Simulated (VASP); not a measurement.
# How the atoms of NbP vibrate

NbP (space group I4₁md, No. 109), with a = 3.317 Å and c = 11.294 Å. The arrows show how the atoms move in three of the vibrations at the zone centre; half a period later all arrows turn round. Modes computed with PBEsol in VASP, at the computed lattice constants.

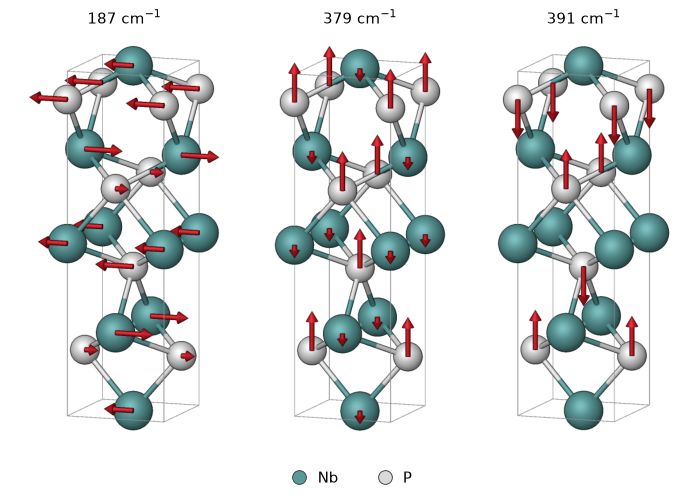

The mode at 187 cm⁻¹ is twofold, so the motion can also point elsewhere; in it Nb has 81 % of the kinetic energy. The mode at 379 cm⁻¹: P has 75 % of the kinetic energy. The mode at 391 cm⁻¹: the Nb atoms stay at rest and the P atoms move.

Cost of the run (VASP, DFPT phonons, PBEsol, NbP, 4 atoms, k-mesh 10×10×10, cutoff 450 eV): 15 min of wall time on 8 MPI ranks of Intel Xeon Platinum 8375C at 2.90GHz (Ice Lake), shared host.
